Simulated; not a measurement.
## CH₃NaS: single-point calculation

The run: single-point calculation of CH₃NaS. Method and program: RKS B3LYP-D4/def2-TZVPP.

The geometry comes from this level: PBE0-D4/def2-TZVP.

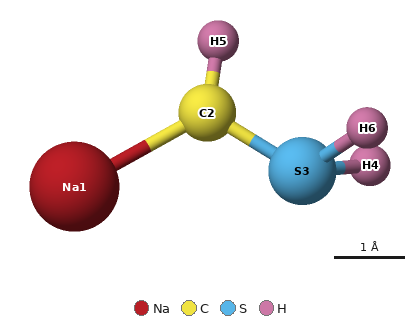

Figure 1. The structure as given in the input (ball-and-stick view, seen at a tilt; atoms are numbered from 1 in the order of the input). Sticks mark near contacts. Bond lengths as drawn: C–H 1.09 Å, C–Na 2.22 Å, C–S 1.64 Å and H–S 1.40 Å.

## Input
```yaml
crystal:
  periodic: [false, false, false]
  atoms:
    - {symbol: Na, position_ang: [-2.357259, -0.047885, -0.315896]}
    - {symbol: C, position_ang: [-0.148905, 0.128776, -0.214043]}
    - {symbol: S, position_ang: [0.584808, -0.391846, 1.155255]}
    - {symbol: H, position_ang: [1.678403, -1.249882, 0.970678]}
    - {symbol: H, position_ang: [0.533093, 0.526919, -0.969260]}
    - {symbol: H, position_ang: [1.499942, 0.500263, 1.732552]}
basis:
  gaussian: {orbitals: def2-TZVPP}
hamiltonian: {xc: {name: B3LYP}, dispersion: d4}
```

Run on 2 threads of Arm Neoverse V1, 23 GiB of memory available, shared host.

Run as:
```bash
dft run in.yaml --threads 2 --pin off --events-out ev --progress --plain --max-ram 4352MiB
```

## The program's output
```
Functional definition: B3LYP
  name "B3LYP"
  cite "Stephens, Devlin, Chabalowski & Frisch, J. Phys. Chem. 98, 11623 (1994) doi:10.1021/j100096a001"
  cite "Becke, Phys. Rev. A 38, 3098 (1988) doi:10.1103/PhysRevA.38.3098"
  cite "Lee, Yang & Parr, Phys. Rev. B 37, 785 (1988) doi:10.1103/PhysRevB.37.785"
  cite "Vosko, Wilk & Nusair, Can. J. Phys. 58, 1200 (1980) doi:10.1139/p80-159"
  parameter a0 = 0.2
  parameter ax = 0.72
  parameter ac = 0.81
  exchange = (1 - a0 - ax)*slater_x + ax*b88_x + a0*exact_x
  correlation = (1 - ac)*vwn_rpa_c + ac*lyp_c
930 factors; their error is unknown
mean field evaluation 1: about -16323.0344 eV, gradient 7.1e1 eV
mean field evaluation 2: about -16252.7424 eV, gradient 1.2e2 eV
mean field evaluation 4: about -16334.8513 eV, gradient 1.9e1 eV
mean field evaluation 8: about -16335.8413 eV, gradient 1.3e-1 eV
mean field evaluation 16: about -16335.8674 eV, gradient 1.1e-4 eV
mean field -16335.86741844 eV, -600.3320547789 hartree, gradient 2.7e-5 eV, S^2 0.000000; 0 other end points of the search recorded, 0 dependent functions left out
reference -16335.86767797 eV, -600.3320643165 hartree; 18, 18 occupied and 129, 129 virtual orbitals, 930 factors
Total energy: -16336.03691251 eV, -600.3382835714 hartree
```

## Results in brief

```json
{"quantity": "outcome", "value": "converged"}
{"quantity": "total energy", "value": "−16336.0369 eV"}
{"quantity": "mean-field energy", "value": "−16335.8677 eV"}
{"quantity": "dispersion energy", "value": "−0.1692 eV"}
{"quantity": "SCF solution under orbital rotations", "value": "stable"}
{"quantity": "wall time", "value": "2.4 s (CPU time 4.6 s)"}
{"quantity": "peak memory", "value": "0.27 GiB"}
```
